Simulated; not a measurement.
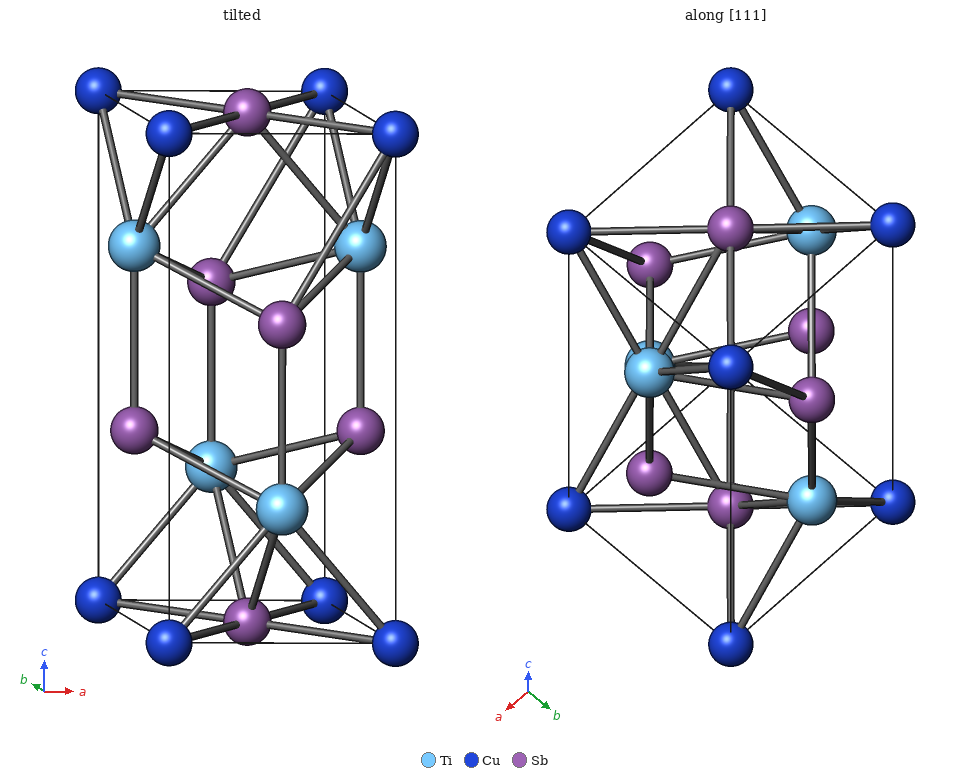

We look at a ball-and-stick model of the crystal slightly off an axis and along [111]. The edges of the conventional unit cell are marked. Cell: a = 3.749 Å, b = 3.749 Å, c = 8.186 Å, α = 90.00°, β = 93.43°, γ = 90.00°.

- The material is Ti2CuSb3.
- It takes space group Pm (No. 6) on a primitive monoclinic lattice.
- With Z = 1, the cell contains 2 Ti, 1 Cu, 3 Sb.

The model was built from a structure as deposited in the Crystallography Open Database. The cell was then strained or its atoms displaced on purpose. It was set up as input for a calculation with the program.

Time and hardware: the PBEsol relaxation behind this was stopped at its time limit after 10 min of wall time on one thread of Arm Neoverse N1. Shared host; development build.
